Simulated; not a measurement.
# Zinc, hcp under BLYP: from relaxation to bulk modulus, part 2 of 2

The plan for zinc in the hcp structure: relax it, solve it on a dense k-mesh, switch on spin-orbit coupling, then scale the cell to 7 volumes from 88 to 112 % of the relaxed one and try a fit of the equation of state. The k-meshes are 13×13×7 for the relaxation; 23×23×8 for the dense run; 14×14×5 for spin-orbit coupling; 23×23×8 for the volumes. It starts from a deposited cell (COD).

DFT, BLYP, plane waves (420 eV) with PAW, scalar-relativistic. The steps go on from the part before.

### 4 Spin-orbit coupling switched on

Contents of input.yaml:

```yaml
crystal:
  lattice:
    - [2.6138468591, 0.0, 0.0]
    - [-1.3069234296, 2.2636577816, 0.0]
    - [0.0, 0.0, 6.4038557419]
  atoms:
    - { symbol: Zn, position: [0.3333333333, 0.6666666667, 0.25] }
    - { symbol: Zn, position: [0.6666666667, 0.3333333333, 0.75] }
hamiltonian:
  xc: blyp
  pseudopotentials:
    kind: paw_fr
    paw:
      Zn: "pseudopotentials/Zn.paw"
basis:
  ecutwfc: 420
  fft_grid_basis: typed
kpoints:
  mp_grid: { grid: [14, 14, 5], shift: [0, 0, 0] }
magnetization:
  noncollinear: true
  spin_orbit: true
scf:
  occupations: { method: fermi_dirac, width: 0.1 }
```

Output, shortened:

```text
Warning: RAYON_NUM_THREADS=4 ignored (pool sized by the plan → 4); use --threads N
[...]
Pseudopotentials: kind: paw_fr
Pseudopotential: Zn, paw_fr, valence charge 12, recommended cutoff 420 eV (normal), <dir>
Functional definition: BLYP
[...]
non-collinear run that drives no moment, with spin-orbit: no starting moment large enough to seed its density (crystal.atoms[].spin), no starting occupations that ask for one, no magnetisation constraint and no magnetic field, so the semilocal B_xc is pinned to zero
Crystal: 2 atoms, lattice volume = 37.891 Å³
Basis set: ecut = 420 eV, 771 PW (Γ), exchange–correlation on 36×36×90 points (8 copies of the dense FFT grid, shifted against one another)
Bands: 32, of which v1, the nominal top of the filled ones, is band 24 counted from 1 (23 counted from 0)
Symmetry: 24 space group operations + 24 with time reversal
Magnetic group: BNS 194.264 (UNI 1494), of the structure as read, at distance tolerance 3.4e-5 Å
k-points: 72 of 980
Projection manifold: j_resolved (fully-relativistic pseudo-atomic orbitals)
[...]
SCF iter   1: F=—  HF=-6657.228731 eV  |F-HF|=—  |Δ(HF+E_count)|=         —  Δρ=4.06e-2  dr2=5.17e-1  dr2_m=0.00e0 (ungated)  ethr=3.10e-3  |M|=0.00e0 ∫|m|=0.00e0 μB  |m|>n=0.0e0 m-floor=0.0e0 τ_xc=0.0e0  β_m=0.30  ⟨swp⟩=8.4  Hψ=6704  notcnv=0  defer=28
[...]
SCF iter   7: F=-6657.061352 eV  HF=-6657.061352 eV  |F-HF|=6.78e-10  |Δ(HF+E_count)|=   1.33e-7  Δρ=5.60e-6  dr2=7.39e-9  dr2_m=0.00e0 (ungated)  ethr=4.17e-10  |M|=0.00e0 ∫|m|=0.00e0 μB  |m|>n=0.0e0 m-floor=0.0e0 τ_xc=0.0e0  ⟨swp⟩=3.0  Hψ=2884  notcnv=0
[...]
SCF converged after 7 iterations
Magnetization: |M| = 0.0000 μB,  M = (+0.0000, +0.0000, +0.0000) μB
Absolute magnetization: 0.0000 μB (∫|m|)
  site 0: m = (+0.0000, +0.0000, +0.0000) μB, |m| = 0.0000 μB  (R = 1.08 Å)
  site 1: m = (+0.0000, +0.0000, +0.0000) μB, |m| = 0.0000 μB  (R = 1.08 Å)
Free energy (F): -6657.061352 eV
[...]
E sigma→0 (E₀):  -6657.053003 eV
Entropy (-TS):   -0.016698 eV (-8.349 meV/atom)
Fermi energy:    8.355186 eV
[...]
```

Run time: 1.9 s. Hardware: 4 threads of an x86-64 CPU, shared host; peak memory 0.57 GiB.

With and without spin-orbit coupling:

```csv
,scalar-relativistic,with spin-orbit coupling
k-mesh,23×23×8,14×14×5
gap on the mesh,none (levels filled in part),none (levels filled in part)
```

The meshes differ, so small differences between the columns need not come from spin-orbit coupling.

### 5 Volume × 0.88

Contents of input.yaml:

```yaml
crystal:
  lattice:
    - [2.5048075488, 0.0, 0.0]
    - [-1.2524037744, 2.1692269689, 0.0]
    - [0.0, 0.0, 6.1367123127]
  atoms:
    - { symbol: Zn, position: [0.3333333333, 0.6666666667, 0.25] }
    - { symbol: Zn, position: [0.6666666667, 0.3333333333, 0.75] }
hamiltonian:
  xc: blyp
  pseudopotentials:
    kind: paw
    paw:
      Zn: "pseudopotentials/Zn.paw"
basis:
  ecutwfc: 420
  fft_grid_basis: typed
kpoints:
  mp_grid: { grid: [23, 23, 8], shift: [0, 0, 0] }
magnetization:
  spin_polarized: false
scf:
  occupations: { method: fermi_dirac, width: 0.1 }
output:
  stress: true
```

Output, shortened:

```text
Warning: RAYON_NUM_THREADS=4 ignored (pool sized by the plan → 4); use --threads N
[...]
[... 3 set-up lines as earlier in the session ...]
[...]
Crystal: 2 atoms, lattice volume = 33.344 Å³
Basis set: ecut = 420 eV, 675 PW (Γ), exchange–correlation on 36×36×90 points (8 copies of the dense FFT grid, shifted against one another)
Bands: 16, of which v1, the nominal top of the filled ones, is band 12 counted from 1 (11 counted from 0)
[... 1 set-up line as earlier in the session ...]
Space group: P63/mmc (ITA 194), of the structure as read, at distance tolerance 3.2e-5 Å
k-points: 280 of 4232
[...]
SCF iter   1: F=—  HF=-6656.808667 eV  |F-HF|=—  |Δ(HF+E_count)|=         —  Δρ=5.22e-3  dr2=8.97e-3  ethr=1.77e-3  ⟨swp⟩=5.1  Hψ=21464  notcnv=0
[...]
SCF iter   6: F=-6656.809064 eV  HF=-6656.809064 eV  |F-HF|=1.50e-9  |Δ(HF+E_count)|=   9.68e-7  Δρ=1.28e-5  dr2=4.58e-8  ethr=4.17e-10  ⟨swp⟩=3.0  Hψ=19638  notcnv=0
[...]
SCF converged after 6 iterations
Free energy (F): -6656.809064 eV
[...]
E sigma→0 (E₀):  -6656.801310 eV
Entropy (-TS):   -0.015509 eV (-7.755 meV/atom)
Fermi energy:    10.004206 eV
[...]
--- Stress (GPa, compression-positive) ---
       12.030537      -0.000000       0.000000
        0.000000      12.030537       0.000000
        0.000000       0.000000       1.715331
  P = ⅓ Tr σ = 8.5921 GPa (85.921 kbar)
```

It took 1.2 s on 4 threads of an x86-64 CPU, shared host; peak memory 0.54 GiB.

### 6 Volume × 0.92

input.yaml, as its differences from that of step 5:

```diff
@@ -2,5 +2,5 @@
   lattice:
-    - [2.5048075488, 0.0, 0.0]
-    - [-1.2524037744, 2.1692269689, 0.0]
-    - [0.0, 0.0, 6.1367123127]
+    - [2.5421982486, 0.0, 0.0]
+    - [-1.2710991243, 2.2016082648, 0.0]
+    - [0.0, 0.0, 6.2283185393]
   atoms:
```

Output, shortened:

```text
Warning: RAYON_NUM_THREADS=4 ignored (pool sized by the plan → 4); use --threads N
[...]
[... 3 set-up lines as earlier in the session ...]
[...]
Crystal: 2 atoms, lattice volume = 34.859 Å³
Basis set: ecut = 420 eV, 723 PW (Γ), exchange–correlation on 36×36×90 points (8 copies of the dense FFT grid, shifted against one another)
Bands: 16, of which v1, the nominal top of the filled ones, is band 12 counted from 1 (11 counted from 0)
[... 1 set-up line as earlier in the session ...]
Space group: P63/mmc (ITA 194), of the structure as read, at distance tolerance 3.3e-5 Å
k-points: 280 of 4232
[...]
SCF iter   1: F=—  HF=-6656.872594 eV  |F-HF|=—  |Δ(HF+E_count)|=         —  Δρ=5.09e-3  dr2=9.15e-3  ethr=1.77e-3  ⟨swp⟩=5.0  Hψ=21489  notcnv=0
[...]
SCF iter   6: F=-6656.872839 eV  HF=-6656.872839 eV  |F-HF|=2.34e-8  |Δ(HF+E_count)|=   9.49e-7  Δρ=1.25e-5  dr2=4.87e-8  ethr=4.17e-10  ⟨swp⟩=3.2  Hψ=20058  notcnv=0
[...]
SCF converged after 6 iterations
Free energy (F): -6656.872839 eV
[...]
E sigma→0 (E₀):  -6656.864775 eV
Entropy (-TS):   -0.016129 eV (-8.065 meV/atom)
Fermi energy:    9.428636 eV
[...]
--- Stress (GPa, compression-positive) ---
        7.123142      -0.000000       0.000000
        0.000000       7.123142       0.000000
        0.000000       0.000000       0.875702
  P = ⅓ Tr σ = 5.0407 GPa (50.407 kbar)
```

It took 1.2 s on 4 threads of an x86-64 CPU, shared host; peak memory 0.55 GiB.

### 7 Volume × 0.96

input.yaml, as its differences from that of step 6:

```diff
@@ -2,5 +2,5 @@
   lattice:
-    - [2.5421982486, 0.0, 0.0]
-    - [-1.2710991243, 2.2016082648, 0.0]
-    - [0.0, 0.0, 6.2283185393]
+    - [2.5785202738, 0.0, 0.0]
+    - [-1.2892601369, 2.2330640613, 0.0]
+    - [0.0, 0.0, 6.3173065411]
   atoms:
```

Output, shortened:

```text
Warning: RAYON_NUM_THREADS=4 ignored (pool sized by the plan → 4); use --threads N
[...]
[... 3 set-up lines as earlier in the session ...]
[...]
Crystal: 2 atoms, lattice volume = 36.375 Å³
Basis set: ecut = 420 eV, 723 PW (Γ), exchange–correlation on 36×36×90 points (8 copies of the dense FFT grid, shifted against one another)
Bands: 16, of which v1, the nominal top of the filled ones, is band 12 counted from 1 (11 counted from 0)
[... 2 set-up lines as earlier in the session ...]
k-points: 280 of 4232
[...]
SCF iter   1: F=—  HF=-6656.906844 eV  |F-HF|=—  |Δ(HF+E_count)|=         —  Δρ=5.01e-3  dr2=9.43e-3  ethr=1.77e-3  ⟨swp⟩=5.1  Hψ=21701  notcnv=0
[...]
SCF iter   7: F=-6656.906941 eV  HF=-6656.906941 eV  |F-HF|=4.18e-11  |Δ(HF+E_count)|=   2.43e-8  Δρ=2.22e-6  dr2=9.77e-10  ethr=3.19e-10  ⟨swp⟩=4.2  Hψ=16015  notcnv=0
[...]
SCF converged after 7 iterations
Free energy (F): -6656.906941 eV
[...]
E sigma→0 (E₀):  -6656.898616 eV
Entropy (-TS):   -0.016650 eV (-8.325 meV/atom)
Fermi energy:    8.902165 eV
[...]
--- Stress (GPa, compression-positive) ---
        3.313131      -0.000000       0.000000
        0.000000       3.313131       0.000000
        0.000000       0.000000       0.232127
  P = ⅓ Tr σ = 2.2861 GPa (22.861 kbar)
```

Run time: 1.6 s. Hardware: 4 threads of an x86-64 CPU, shared host; peak memory 0.55 GiB.

### 8 Volume × 1.0

input.yaml, as its differences from that of step 7:

```diff
@@ -2,5 +2,5 @@
   lattice:
-    - [2.5785202738, 0.0, 0.0]
-    - [-1.2892601369, 2.2330640613, 0.0]
-    - [0.0, 0.0, 6.3173065411]
+    - [2.6138468591, 0.0, 0.0]
+    - [-1.3069234296, 2.2636577816, 0.0]
+    - [0.0, 0.0, 6.4038557419]
   atoms:
```

Output, shortened:

```text
Warning: RAYON_NUM_THREADS=4 ignored (pool sized by the plan → 4); use --threads N
[...]
[... 3 set-up lines as earlier in the session ...]
[...]
Crystal: 2 atoms, lattice volume = 37.891 Å³
Basis set: ecut = 420 eV, 771 PW (Γ), exchange–correlation on 36×36×90 points (8 copies of the dense FFT grid, shifted against one another)
Bands: 16, of which v1, the nominal top of the filled ones, is band 12 counted from 1 (11 counted from 0)
[... 2 set-up lines as earlier in the session ...]
k-points: 280 of 4232
[...]
SCF iter   1: F=—  HF=-6656.918054 eV  |F-HF|=—  |Δ(HF+E_count)|=         —  Δρ=4.93e-3  dr2=9.66e-3  ethr=1.77e-3  ⟨swp⟩=5.2  Hψ=21729  notcnv=0
[...]
SCF iter   7: F=-6656.918062 eV  HF=-6656.918062 eV  |F-HF|=3.00e-9  |Δ(HF+E_count)|=   1.33e-7  Δρ=4.82e-6  dr2=5.10e-9  ethr=4.17e-10  ⟨swp⟩=4.9  Hψ=17502  notcnv=0
[...]
SCF converged after 7 iterations
Free energy (F): -6656.918062 eV
[...]
E sigma→0 (E₀):  -6656.909497 eV
Entropy (-TS):   -0.017129 eV (-8.564 meV/atom)
Fermi energy:    8.419287 eV
[...]
--- Stress (GPa, compression-positive) ---
        0.370974       0.000000       0.000000
        0.000000       0.370974       0.000000
        0.000000       0.000000      -0.269501
  P = ⅓ Tr σ = 0.1575 GPa (1.575 kbar)
```

Run time: 1.5 s. Hardware: 4 threads of an x86-64 CPU, shared host; peak memory 0.55 GiB.

### 9 Volume × 1.04

input.yaml, as its differences from that of step 8:

```diff
@@ -2,5 +2,5 @@
   lattice:
-    - [2.6138468591, 0.0, 0.0]
-    - [-1.3069234296, 2.2636577816, 0.0]
-    - [0.0, 0.0, 6.4038557419]
+    - [2.6482435255, 0.0, 0.0]
+    - [-1.3241217627, 2.2934461685, 0.0]
+    - [0.0, 0.0, 6.4881266656]
   atoms:
```

Output, shortened:

```text
Warning: RAYON_NUM_THREADS=4 ignored (pool sized by the plan → 4); use --threads N
[...]
[... 3 set-up lines as earlier in the session ...]
[...]
Crystal: 2 atoms, lattice volume = 39.406 Å³
Basis set: ecut = 420 eV, 771 PW (Γ), exchange–correlation on 36×36×90 points (8 copies of the dense FFT grid, shifted against one another)
Bands: 16, of which v1, the nominal top of the filled ones, is band 12 counted from 1 (11 counted from 0)
[... 2 set-up lines as earlier in the session ...]
k-points: 280 of 4232
[...]
SCF iter   1: F=—  HF=-6656.911674 eV  |F-HF|=—  |Δ(HF+E_count)|=         —  Δρ=4.87e-3  dr2=9.93e-3  ethr=1.77e-3  ⟨swp⟩=5.2  Hψ=21689  notcnv=0
[...]
SCF iter   7: F=-6656.911487 eV  HF=-6656.911487 eV  |F-HF|=1.63e-8  |Δ(HF+E_count)|=   4.88e-7  Δρ=9.10e-6  dr2=1.89e-8  ethr=4.17e-10  ⟨swp⟩=3.6  Hψ=20218  notcnv=0
[...]
SCF converged after 7 iterations
Free energy (F): -6656.911487 eV
[...]
E sigma→0 (E₀):  -6656.902691 eV
Entropy (-TS):   -0.017593 eV (-8.797 meV/atom)
Fermi energy:    7.975227 eV
[...]
--- Stress (GPa, compression-positive) ---
       -1.875906      -0.000000       0.000000
       -0.000000      -1.875906       0.000000
        0.000000       0.000000      -0.666691
  P = ⅓ Tr σ = -1.4728 GPa (-14.728 kbar)
```

It took 1.7 s on 4 threads of an x86-64 CPU, shared host; peak memory 0.55 GiB.

### 10 Volume × 1.08

input.yaml, as its differences from that of step 9:

```diff
@@ -2,5 +2,5 @@
   lattice:
-    - [2.6482435255, 0.0, 0.0]
-    - [-1.3241217627, 2.2934461685, 0.0]
-    - [0.0, 0.0, 6.4881266656]
+    - [2.6817691544, 0.0, 0.0]
+    - [-1.3408845772, 2.3224802148, 0.0]
+    - [0.0, 0.0, 6.5702635707]
   atoms:
```

Output, shortened:

```text
Warning: RAYON_NUM_THREADS=4 ignored (pool sized by the plan → 4); use --threads N
[...]
[... 3 set-up lines as earlier in the session ...]
[...]
Crystal: 2 atoms, lattice volume = 40.922 Å³
Basis set: ecut = 420 eV, 819 PW (Γ), exchange–correlation on 36×36×90 points (8 copies of the dense FFT grid, shifted against one another)
Bands: 16, of which v1, the nominal top of the filled ones, is band 12 counted from 1 (11 counted from 0)
[... 2 set-up lines as earlier in the session ...]
k-points: 280 of 4232
[...]
SCF iter   1: F=—  HF=-6656.891702 eV  |F-HF|=—  |Δ(HF+E_count)|=         —  Δρ=4.78e-3  dr2=1.00e-2  ethr=1.77e-3  ⟨swp⟩=5.2  Hψ=21635  notcnv=0
[...]
SCF iter   7: F=-6656.891458 eV  HF=-6656.891458 eV  |F-HF|=9.77e-9  |Δ(HF+E_count)|=   1.13e-6  Δρ=6.47e-6  dr2=1.03e-8  ethr=4.17e-10  ⟨swp⟩=3.8  Hψ=20653  notcnv=0
[...]
SCF converged after 7 iterations
Free energy (F): -6656.891458 eV
[...]
E sigma→0 (E₀):  -6656.882414 eV
Entropy (-TS):   -0.018087 eV (-9.044 meV/atom)
Fermi energy:    7.565230 eV
[...]
--- Stress (GPa, compression-positive) ---
       -3.559238      -0.000000       0.000000
       -0.000000      -3.559238       0.000000
        0.000000       0.000000      -0.978712
  P = ⅓ Tr σ = -2.6991 GPa (-26.991 kbar)
```

Wall time 1.5 s (4 threads of an x86-64 CPU, shared host); peak memory 0.56 GiB.

### 11 Volume × 1.12

input.yaml, as its differences from that of step 10:

```diff
@@ -2,5 +2,5 @@
   lattice:
-    - [2.6817691544, 0.0, 0.0]
-    - [-1.3408845772, 2.3224802148, 0.0]
-    - [0.0, 0.0, 6.5702635707]
+    - [2.7144768798, 0.0, 0.0]
+    - [-1.3572384399, 2.3508059359, 0.0]
+    - [0.0, 0.0, 6.6503966337]
   atoms:
```

Output, shortened:

```text
Warning: RAYON_NUM_THREADS=4 ignored (pool sized by the plan → 4); use --threads N
[...]
[... 3 set-up lines as earlier in the session ...]
[...]
Crystal: 2 atoms, lattice volume = 42.438 Å³
Basis set: ecut = 420 eV, 845 PW (Γ), exchange–correlation on 40×40×90 points (8 copies of the dense FFT grid, shifted against one another)
Bands: 16, of which v1, the nominal top of the filled ones, is band 12 counted from 1 (11 counted from 0)
[... 1 set-up line as earlier in the session ...]
Space group: P63/mmc (ITA 194), of the structure as read, at distance tolerance 3.5e-5 Å
k-points: 280 of 4232
[...]
SCF iter   1: F=—  HF=-6656.861668 eV  |F-HF|=—  |Δ(HF+E_count)|=         —  Δρ=4.71e-3  dr2=1.02e-2  ethr=1.77e-3  ⟨swp⟩=5.3  Hψ=21641  notcnv=0
[...]
SCF iter   8: F=-6656.861462 eV  HF=-6656.861462 eV  |F-HF|=7.83e-10  |Δ(HF+E_count)|=   5.82e-8  Δρ=1.99e-6  dr2=8.29e-10  ethr=4.17e-10  ⟨swp⟩=4.4  Hψ=16115  notcnv=0
[...]
SCF converged after 8 iterations
Free energy (F): -6656.861462 eV
[...]
E sigma→0 (E₀):  -6656.852103 eV
Entropy (-TS):   -0.018719 eV (-9.360 meV/atom)
Fermi energy:    7.184467 eV
[...]
--- Stress (GPa, compression-positive) ---
       -4.780282       0.000000       0.000000
        0.000000      -4.780282       0.000000
        0.000000       0.000000      -1.221777
  P = ⅓ Tr σ = -3.5941 GPa (-35.941 kbar)
```

Wall time 1.6 s (4 threads of an x86-64 CPU, shared host); peak memory 0.57 GiB.

### 12 Fitting the volumes

The cell was scaled evenly, with its shape and the fractional positions fixed.

```csv
V (Å³/atom),E − E₀ (meV/atom),P from the stress (GPa),P from the fit (GPa)
16.672,54.1,8.59,8.59
17.430,22.4,5.04,5.00
18.188,5.4,2.29,2.25
18.945,0.0,0.16,0.13
19.703,3.4,-1.47,-1.49
20.461,13.5,-2.70,-2.73
21.219,28.7,-3.59,-3.67
```

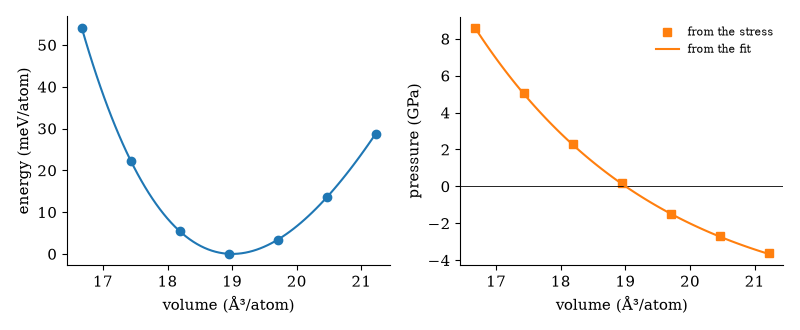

Energy and pressure against volume; the lines are the Birch-Murnaghan fit.

Fit (Birch-Murnaghan, third order): V₀ = 19.001 Å³/atom, B₀ = 45 GPa, B₀′ = 5.7, largest residual 0.04 meV/atom.

### 13 Summary of results

The summary covers parts 1 to 2.

| quantity | value |
| --- | --- |
| space group (spins left aside) | P6_3/mmc (No. 194) |
| conventional cell | a = 2.614 Å, c = 6.404 Å (c/a = 2.450) |
| volume | 18.945 Å³/atom |
| shortest distance | 2.614 Å |
| against the deposited volume | +24.6 % (15.211 Å³/atom) |
| gap on the mesh | none (levels filled in part) |
| V₀, B₀, B₀′ | 19.001 Å³/atom, 45 GPa, 5.7 |

Against experiment, BLYP misses the volume by +24.6 %. Levels at the Fermi energy are filled in part, as in a metal. The total energy of the spin-orbit run (on a coarser mesh) lies -72 meV/atom from the scalar one; mesh and treatment of the core enter this figure, so it is no spin-orbit energy. B₀ comes out at 45 GPa; letting shape and positions relax at each volume could only lower it.
